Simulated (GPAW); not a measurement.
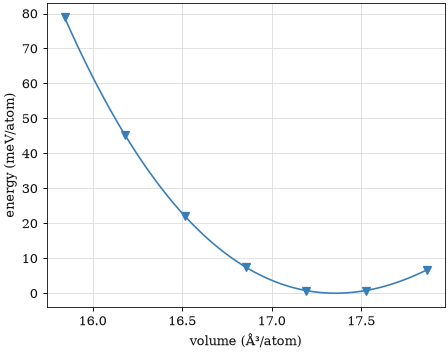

The plot gives the computed energy against volume for Au, space group Fm-3m (No. 225).

Starting cell:
```cif
data_structure
_symmetry_space_group_name_H-M 'P 1'
_symmetry_Int_Tables_number 1
_cell_length_a 2.8779
_cell_length_b 2.8779
_cell_length_c 2.8779
_cell_angle_alpha 60.000
_cell_angle_beta 60.000
_cell_angle_gamma 60.000
_cell_volume 16.85
loop_
_atom_site_label
_atom_site_type_symbol
_atom_site_fract_x
_atom_site_fract_y
_atom_site_fract_z
_atom_site_occupancy
Au1 Au 0.00000 0.00000 0.00000 1
```

How it was computed, with GPAW 26.7.0: PAW DFT in plane waves, on a grid or in atomic orbitals, no spin polarisation; energies at scaled volumes of the given cell, shape and fractions fixed, counted from the fit's minimum, third-order Birch-Murnaghan fit. Level: mBEEF.

```tsv
setting	value
k mesh	11×11×11
occupations	Fermi–Dirac
smearing width	0.05 eV
potentials	GPAW PAW data sets (gpaw data 1.2.1)
wave cutoff	600 eV
program settings	basis pw
```

From this curve and the settings, what does the calculation give for the pressure at the same points?

The pressure falls from 18.48 GPa at volume 15.84 Å³/atom to −4.09 GPa at 17.87 Å³/atom, and changes sign near 17.36 Å³/atom.

```
volume (Å³/atom)  pressure (GPa)
           15.84           18.48
           16.18           13.34
           16.52            8.85
           16.85            4.92
           17.19            1.49
           17.53           -1.50
           17.87           -4.09
```

Note: the fit and the printed pressures don't fully agree, or the minimum lies near the end of the range; spin-orbit coupling left out, heavy elements.

Run time: the mBEEF equation of state behind this took 4.4 min on one thread of Arm Neoverse V2. The host was shared with other jobs, which can slow a run.
